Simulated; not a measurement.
# Relaxation around an O vacancy in MgRh₂O₄

An O vacancy in MgRh₂O₄, a crystal with space group Fd3̄m: charge state +1, in a supercell of 55 atoms whose total spin moment was set to 1 μB. The atoms were relaxed with PBEsol.

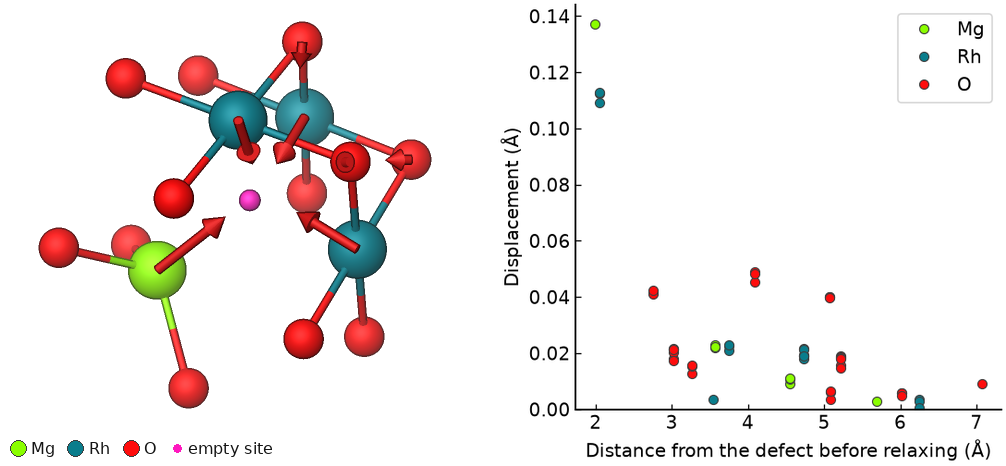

Left: the surroundings of the defect before relaxing, with arrows 11 times as long as the displacements. Right: how far each atom moves.

The nearest neighbours of the empty site are one Mg and three Rh. Their distance from it shrinks from 2.04 to 1.92 Å on average. The largest displacement is 0.14 Å; beyond 4.3 Å, half the shortest distance between a defect and its periodic image, no atom moves by more than 0.05 Å.

Cost of the run (relaxation of atoms, PBEsol, spin-polarised, Mg8Rh16O31, 55 atoms, charge +1, k-mesh 1×1×1, cutoff 420 eV): 52 s of wall time on 4 threads of Arm Neoverse V2, shared host.
